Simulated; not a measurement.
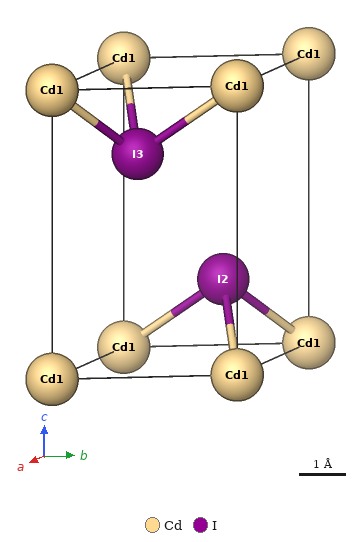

**Figure 1.** The structure (ball-and-stick view of the cell of the calculation, seen slightly off an axis; atoms are numbered from 1 in the order of the input).

**Phonon calculation, with input and output: CdI$_{2}$**

System: CdI$_{2}$ (P-3m1, 3 atoms in the cell).
Method: DFT, PBEsol, PAW with the program's default frozen-core files, scalar-relativistic; harmonic phonons by finite displacements, no spin polarisation.

The structure derives from an entry of the Crystallography Open Database. It belongs to a series of runs on one base structure; here: zone-centre phonons by PAW under 2 GPa. Figures and captions count atoms from 1; the log counts them from 0 in places.

The input:
```yaml
crystal:
  lattice:
    - [4.13980400394, 0.0, 0.0]
    - [-2.06990200197, 3.5851754341, 0.0]
    - [0.0, 0.0, 6.52331222281]
  atoms:
    - { symbol: Cd, position: [0.0, 0.0, 0.0] }
    - { symbol: I, position: [0.333333333333, 0.666666666667, 0.262338543609] }
    - { symbol: I, position: [0.666666666667, 0.333333333333, 0.737661456391] }
kpoints:
  mp_grid: { grid: [6, 6, 4] }
scf:
  occupations: { method: fixed }
hamiltonian:
  xc: pbesol
  pseudopotentials: { kind: paw }
phonons:
  supercell: [1, 1, 1]
```

Hardware: 1 thread of Intel Xeon (Granite Rapids), 64 GiB of memory available, shared host.

Launch command:
```bash
dft run input.yaml --threads 1 --pin off --max-ram 3072MiB --backend cpu --events-out ev --progress --plain --runs-dir out
```

Output:
```
Engine: dft, x86_64-unknown-linux-gnu
Pseudopotentials: kind: paw
Pseudopotential: Cd, paw, valence charge 20, recommended cutoff 420 eV (normal), Cd.paw
Pseudopotential: I, paw, valence charge 17, recommended cutoff 420 eV (normal), I.paw
Functional definition: PBEsol
  exchange = pbesol_x
  correlation = pbesol_c
Crystal: 3 atoms, lattice volume = 96.819 Å³
Basis set: ecut = 420 eV, 1893 PW (Γ), exchange–correlation on 60×60×90 points (8 copies of the dense FFT grid, shifted against one another)
Bands: 33, of which v1, the nominal top of the filled ones, is band 27 counted from 1 (26 counted from 0)
Symmetry: 12 space group operations
k-points: 24 of 144
Non-local potential: Cd, projectors of the file, l = 0: 3, l = 1: 2, l = 2: 2, l = 3: 1
Non-local potential: I, projectors of the file, l = 0: 2, l = 1: 2, l = 2: 2, l = 3: 2
PAW form: soft (Blöchl's): semilocal exchange-correlation on the pseudo side does not see the compensation charge
PAW frozen core: Cd, regenerated for the run's functional, and the local potential with it (the file was generated under x = pbe(κ = 0.804, μ = 0.2195149727645171), c = pbe(β = 0.06672455060314922))
PAW frozen core: I, regenerated for the run's functional, and the local potential with it (the file was generated under x = pbe(κ = 0.804, μ = 0.2195149727645171), c = pbe(β = 0.06672455060314922))
PAW one-centre angular grid: Cd, 590 points (default); XC on 64 Gauss nodes
PAW one-centre angular grid: I, 590 points (default); XC on 64 Gauss nodes
Initial density: superposition of atomic densities (neutral atoms: chi_scale 0, normalization atom), corrected by the library's trained network
Initial wavefunctions: pseudopotential atomic-orbital guess
Functional: x = pbesol(κ = 0.804, μ = 0.12345679012345678), c = pbesol(β = 0.046)
SCF iter   1: F=—  HF=-23050.275609 eV  |F-HF|=—  |Δ(HF+E_count)|=         —  Δρ=3.30e-3  dr2=9.65e-3  ethr=1.77e-3  ⟨swp⟩=5.1  Hψ=2788  notcnv=0  defer=91
preconditioner: auto → Resta (q_TF=auto, 2.475 Å⁻¹)  ε∞=3.7  [insulator: Δε(μ)=2.259 eV  Ē_g=11.686 eV  n_scr=22 (ndim 8)  ℏωp=19.2 eV  f_vac=0.075  ε∞_Penn≈3.7]
SCF iter   2: F=—  HF=-23050.272541 eV  |F-HF|=—  |Δ(HF+E_count)|=   3.07e-3  Δρ=1.34e-3  dr2=2.16e-3  ethr=1.79e-5  ⟨swp⟩=2.2  Hψ=1340  notcnv=0  defer=93
SCF iter   3: F=—  HF=-23050.272296 eV  |F-HF|=—  |Δ(HF+E_count)|=   2.45e-4  Δρ=3.69e-4  dr2=1.18e-4  ethr=3.99e-6  ⟨swp⟩=2.1  Hψ=1137  notcnv=0  defer=93
SCF iter   4: F=—  HF=-23050.272325 eV  |F-HF|=—  |Δ(HF+E_count)|=   2.91e-5  Δρ=1.44e-4  dr2=1.72e-5  ethr=2.18e-7  ⟨swp⟩=2.7  Hψ=1302  notcnv=0  defer=92
SCF iter   5: F=—  HF=-23050.272342 eV  |F-HF|=—  |Δ(HF+E_count)|=   1.61e-5  Δρ=2.78e-5  dr2=9.31e-7  ethr=3.19e-8  ⟨swp⟩=2.0  Hψ=1028  notcnv=0  defer=90
SCF iter   6: F=—  HF=-23050.272331 eV  |F-HF|=—  |Δ(HF+E_count)|=   1.02e-5  Δρ=8.28e-6  dr2=7.29e-8  ethr=1.72e-9  ⟨swp⟩=2.0  Hψ=1072  notcnv=0  defer=89
SCF iter   7: F=—  HF=-23050.272331 eV  |F-HF|=—  |Δ(HF+E_count)|=   6.74e-8  Δρ=2.11e-6  dr2=5.17e-9  ethr=1.35e-10  ⟨swp⟩=2.7  Hψ=1258  notcnv=0  defer=89
SCF iter   8: F=—  HF=-23050.272331 eV  |F-HF|=—  |Δ(HF+E_count)|=   1.99e-9  Δρ=6.22e-7  dr2=4.62e-10  ethr=9.57e-12  ⟨swp⟩=2.0  Hψ=1312  notcnv=0  defer=89
SCF iter   9: F=-23050.272331 eV  HF=-23050.272331 eV  |F-HF|=1.09e-11  |Δ(HF+E_count)|=  1.82e-11  Δρ=1.82e-7  dr2=4.40e-11  ethr=1.00e-12  ⟨swp⟩=13.8  Hψ=4822  notcnv=0
SCF 1 converged in 9 iterations: F = -23050.272331 eV  dr2 = 4.40e-11
  greatest PAW one-centre occupation: 1.000 electrons in one spin orbital (limit 2), on the Cd atom at site 0 (counted from 0), in its partial waves of l = 0
Symmetry: 2 space group operations
k-points: 47 of 144 (time reversal used)
Initial density: handed on by an earlier stage of this run
Initial wavefunctions: those handed on with the density
iter 1 solved again at ethr=6.12e-8 eV; its pass at ethr=3.10e-3 eV (dr2=3.31e-5 eV) is discarded
SCF iter   1: F=—  HF=-23050.272335 eV  |F-HF|=—  |Δ(HF+E_count)|=         —  Δρ=2.21e-4  dr2=3.96e-5  ethr=6.12e-8  ⟨swp⟩=3.0  Hψ=6702  notcnv=0  defer=184
preconditioner: auto → Resta (q_TF=auto, 2.475 Å⁻¹)  ε∞=3.7  [insulator: Δε(μ)=2.276 eV  Ē_g=11.710 eV  n_scr=22 (ndim 8)  ℏωp=19.2 eV  f_vac=0.070  ε∞_Penn≈3.7]
SCF iter   2: F=—  HF=-23050.272333 eV  |F-HF|=—  |Δ(HF+E_count)|=   1.99e-6  Δρ=8.54e-5  dr2=4.88e-6  ethr=6.12e-8  ⟨swp⟩=2.0  Hψ=1772  notcnv=0  defer=100
SCF iter   3: F=—  HF=-23050.272320 eV  |F-HF|=—  |Δ(HF+E_count)|=   1.27e-5  Δρ=1.87e-5  dr2=1.13e-7  ethr=9.04e-9  ⟨swp⟩=2.1  Hψ=2196  notcnv=0  defer=107
SCF iter   4: F=—  HF=-23050.272320 eV  |F-HF|=—  |Δ(HF+E_count)|=   7.85e-8  Δρ=3.11e-6  dr2=1.01e-8  ethr=2.08e-10  ⟨swp⟩=2.4  Hψ=2362  notcnv=0  defer=107
SCF iter   5: F=—  HF=-23050.272320 eV  |F-HF|=—  |Δ(HF+E_count)|=   2.17e-9  Δρ=8.55e-7  dr2=1.40e-9  ethr=1.87e-11  ⟨swp⟩=2.0  Hψ=2572  notcnv=0  defer=107
SCF iter   6: F=—  HF=-23050.272320 eV  |F-HF|=—  |Δ(HF+E_count)|=  2.47e-10  Δρ=3.96e-7  dr2=1.46e-10  ethr=2.60e-12  ⟨swp⟩=2.0  Hψ=2041  notcnv=0  defer=107
SCF iter   7: F=—  HF=-23050.272320 eV  |F-HF|=—  |Δ(HF+E_count)|=  7.28e-12  Δρ=1.38e-7  dr2=1.46e-11  ethr=1.00e-12  ⟨swp⟩=2.0  Hψ=1726  notcnv=0  defer=107
SCF iter   8: F=-23050.272320 eV  HF=-23050.272320 eV  |F-HF|=1.46e-11  |Δ(HF+E_count)|=    0.00e0  Δρ=3.34e-8  dr2=9.16e-13  ethr=1.00e-12  ⟨swp⟩=6.0  Hψ=6252  notcnv=0
SCF 2 converged in 8 iterations: F = -23050.272320 eV  dr2 = 9.16e-13
iter 1 solved again at ethr=3.95e-8 eV; its pass at ethr=3.10e-3 eV (dr2=2.13e-5 eV) is discarded
SCF iter   1: F=—  HF=-23050.272327 eV  |F-HF|=—  |Δ(HF+E_count)|=         —  Δρ=9.56e-5  dr2=9.36e-6  ethr=3.95e-8  ⟨swp⟩=3.0  Hψ=6423  notcnv=0  defer=183
preconditioner: auto → Resta (q_TF=auto, 2.475 Å⁻¹)  ε∞=3.7  [insulator: Δε(μ)=2.273 eV  Ē_g=11.709 eV  n_scr=22 (ndim 8)  ℏωp=19.2 eV  f_vac=0.070  ε∞_Penn≈3.7]
SCF iter   2: F=—  HF=-23050.272328 eV  |F-HF|=—  |Δ(HF+E_count)|=   9.17e-7  Δρ=3.88e-5  dr2=1.26e-6  ethr=1.73e-8  ⟨swp⟩=2.0  Hψ=2478  notcnv=0  defer=133
SCF iter   3: F=—  HF=-23050.272323 eV  |F-HF|=—  |Δ(HF+E_count)|=   4.58e-6  Δρ=1.26e-5  dr2=1.14e-7  ethr=2.34e-9  ⟨swp⟩=2.0  Hψ=2478  notcnv=0  defer=110
SCF iter   4: F=—  HF=-23050.272323 eV  |F-HF|=—  |Δ(HF+E_count)|=   1.37e-9  Δρ=2.54e-6  dr2=7.43e-9  ethr=2.11e-10  ⟨swp⟩=2.0  Hψ=2458  notcnv=0  defer=110
SCF iter   5: F=—  HF=-23050.272323 eV  |F-HF|=—  |Δ(HF+E_count)|=  5.86e-10  Δρ=1.08e-6  dr2=1.18e-9  ethr=1.38e-11  ⟨swp⟩=2.0  Hψ=2713  notcnv=0  defer=110
SCF iter   6: F=—  HF=-23050.272323 eV  |F-HF|=—  |Δ(HF+E_count)|=  7.28e-11  Δρ=4.00e-7  dr2=1.34e-10  ethr=2.19e-12  ⟨swp⟩=2.0  Hψ=2712  notcnv=0  defer=110
SCF iter   7: F=—  HF=-23050.272323 eV  |F-HF|=—  |Δ(HF+E_count)|=  5.82e-11  Δρ=9.15e-8  dr2=6.85e-12  ethr=1.00e-12  ⟨swp⟩=2.6  Hψ=2162  notcnv=0  defer=110
SCF iter   8: F=-23050.272323 eV  HF=-23050.272323 eV  |F-HF|=0.00e0  |Δ(HF+E_count)|=    0.00e0  Δρ=3.31e-8  dr2=7.89e-13  ethr=1.00e-12  ⟨swp⟩=5.6  Hψ=6189  notcnv=0
SCF 3 converged in 8 iterations: F = -23050.272323 eV  dr2 = 7.89e-13
iter 1 solved again at ethr=1.64e-12 eV; its pass at ethr=3.10e-3 eV (dr2=8.87e-10 eV) is discarded
SCF iter   1: F=—  HF=-23050.272319 eV  |F-HF|=—  |Δ(HF+E_count)|=         —  Δρ=1.01e-6  dr2=3.99e-10  ethr=1.64e-12  ⟨swp⟩=3.3  Hψ=6503  notcnv=0  defer=73
preconditioner: auto → Resta (q_TF=auto, 2.475 Å⁻¹)  ε∞=3.7  [insulator: Δε(μ)=2.277 eV  Ē_g=11.711 eV  n_scr=22 (ndim 8)  ℏωp=19.2 eV  f_vac=0.070  ε∞_Penn≈3.7]
SCF iter   2: F=—  HF=-23050.272323 eV  |F-HF|=—  |Δ(HF+E_count)|=   3.81e-6  Δρ=5.22e-7  dr2=1.28e-10  ethr=1.00e-12  ⟨swp⟩=2.0  Hψ=2734  notcnv=0  defer=73
SCF iter   3: F=—  HF=-23050.272323 eV  |F-HF|=—  |Δ(HF+E_count)|=  5.46e-11  Δρ=1.22e-7  dr2=1.70e-11  ethr=1.00e-12  ⟨swp⟩=1.0  Hψ=1491  notcnv=0  defer=73
SCF iter   4: F=-23050.272323 eV  HF=-23050.272323 eV  |F-HF|=0.00e0  |Δ(HF+E_count)|=  1.46e-11  Δρ=5.23e-8  dr2=2.68e-12  ethr=1.00e-12  ⟨swp⟩=5.9  Hψ=6261  notcnv=0
SCF 4 converged in 4 iterations: F = -23050.272323 eV  dr2 = 2.68e-12
SCF converged after 9 iterations
Free energy (F): -23050.272331 eV
Harris-Foulkes:  -23050.272331 eV  (|F-HF|=1.09e-11)
Internal energy: -23050.272331 eV  (E = F + TS)
E sigma→0 (E₀):  -23050.272331 eV
Fermi energy:    7.604583 eV
--- Per-component energies (eV) ---
  E_band       = -1193.225287
  E_kinetic    = 884.488002
  E_local      = -7786.747023  (includes V_loc(G=0)·N_el)
  E_nonlocal   = -140.352875
  E_hartree    = 3850.811645
  E_xc         = -429.835601
  E_vxc        = -477.956742  (∫ρ·V_xc dr)
  E_paw        = -13487.454161  (= ΣΔE_a)
  E_vpaw       = -1374.279771  (= ΣTr[D̂ρ^β])
  E_aug_tail   = 0.000042  (compensation charges beyond the density's cutoff)
  E_ewald      = -5942.348605
  E_core_change = 1.166244  (= ΣΔE_core)
  E_smearing   = -0.000000  (= −TS)
  E_closure    = 0.000000  (closes the sum)
  Σ components = -23050.272331   (vs F -23050.272331, Δ=0.00e0)
--- Forces (eV/Å), atoms counted from 1 ---
  atom   1  Cd     0.00000000    -0.00000000     0.00000000
  atom   2  I      0.00000000     0.00000000     0.00019214
  atom   3  I     -0.00000000    -0.00000000    -0.00019214
  max |Σ_I F_I| component: 2.31e-18 eV/Å
--- Band table (eV; the first three rows and the last of 24) ---
  k-point 0: bands = ["-93.8814", "-54.9872", "-54.9872", "-54.9788", "-36.3699", "-36.3699", "-36.3697", "-36.3697", "-36.3631", "-36.3631", "-36.3620", "-36.3620", "-36.3593", "-36.3589", "-5.0174", "-4.0718", "-0.1556", "-0.1556", "-0.0413", "0.0788", "0.0788", "3.2491", "7.2377", "7.2377", "7.3276", "7.3276", "7.5122", "10.0864", "11.8469", "13.9283", "13.9283", "16.0959", "16.8768"]
  k-point 1: bands = ["-93.8814", "-54.9872", "-54.9872", "-54.9788", "-36.3699", "-36.3699", "-36.3697", "-36.3697", "-36.3629", "-36.3629", "-36.3622", "-36.3622", "-36.3592", "-36.3590", "-4.9075", "-4.2328", "-0.1551", "-0.1551", "-0.0284", "0.0787", "0.0787", "3.6639", "6.5543", "7.0815", "7.0815", "7.5066", "7.5066", "10.8680", "11.9325", "13.7586", "13.7586", "15.4601", "16.2612"]
  k-point 2: bands = ["-93.8814", "-54.9872", "-54.9872", "-54.9788", "-36.3699", "-36.3699", "-36.3697", "-36.3697", "-36.3626", "-36.3626", "-36.3624", "-36.3624", "-36.3591", "-36.3591", "-4.6856", "-4.5039", "-0.1546", "-0.1546", "-0.0168", "0.0786", "0.0786", "4.4191", "5.4478", "7.0069", "7.0069", "7.6046", "7.6046", "11.5471", "11.9710", "13.6083", "13.6083", "14.8556", "15.9406"]
  k-point 23: bands = ["-93.8814", "-54.9875", "-54.9875", "-54.9788", "-36.3694", "-36.3692", "-36.3692", "-36.3692", "-36.3630", "-36.3628", "-36.3628", "-36.3624", "-36.3585", "-36.3585", "-4.0801", "-4.0801", "0.0316", "0.0316", "0.1083", "0.1322", "0.1322", "3.5956", "4.4194", "4.4194", "4.7852", "7.3544", "7.3544", "11.2116", "12.8058", "12.8058", "14.3536", "15.4351", "16.6415"]
--- Phonons: 3 displaced members + reference (amplitude 0.0025 Å, Σ member SCF iterations 20) ---
  symmetry images taken by strict's conditions (phonons.symmetry_images: auto; settled by no image being taken that strict refuses)
  ASR residual: 7.602e-5 → 0.000e0 eV/Å²; symmetrization residual: 6.768e-5 eV/Å²
  largest component of a force at the reference: 1.9e-4 eV/Å
  ASR residual per site (eV/Å²): 7.60e-5 3.82e-5 3.82e-5
  Γ frequencies (cm⁻¹): 0.00 0.00 0.00 66.70 66.70 93.92 93.92 118.84 139.23
  density of states and harmonic sums: on the 17×17×10 q-mesh, interpolated from the force constants of a 1×1×1 supercell (no non-analytic term)
  largest difference from the sums on the solved wave vectors: F 7.20e-1 eV, S 9.78e-4 and C_V 2.58e-4 eV/K
  zero-point energy: 0.042932 eV/cell   skipped modes (ω ≤ 0): 3   left out of the sums: 1.15e-4 of the cell's modes: C_V's classical limit lies that fraction below 3 k_B per atom; for a crystal, a wire or a layer, F and S can be off by more, and a phonons.interpolated_qmesh denser along its periods is the remedy for the sampling
```

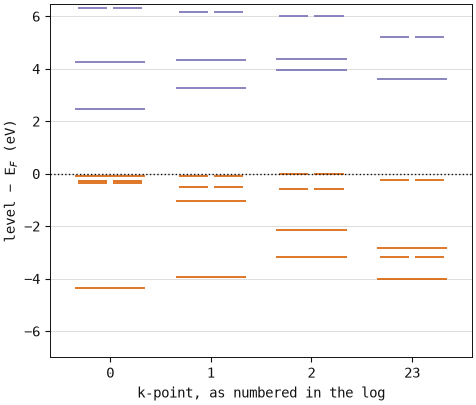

**Figure 2.** Kohn–Sham levels near the Fermi level (dotted) at the few k-points that the log prints; levels within 0.02 eV of each other stand side by side. Among these points the highest filled and lowest empty levels are 2.48 eV apart; the gap on the full mesh, 2.28 eV, has an edge at a point that isn't printed.

Summary:

| quantity | value |
| --- | --- |
| outcome | converged |
| space group (tolerance 0.01 Å) | P-3m1 (164) |
| electrons treated | 54 |
| free energy | −23050.2723 eV |
| Fermi energy | 7.605 eV |
| gap on the k-point mesh | 2.28 eV |
| largest force (length of the vector) | under 0.001 eV/Å |
| wall time | 16 s |
| peak memory | 0.47 GiB |
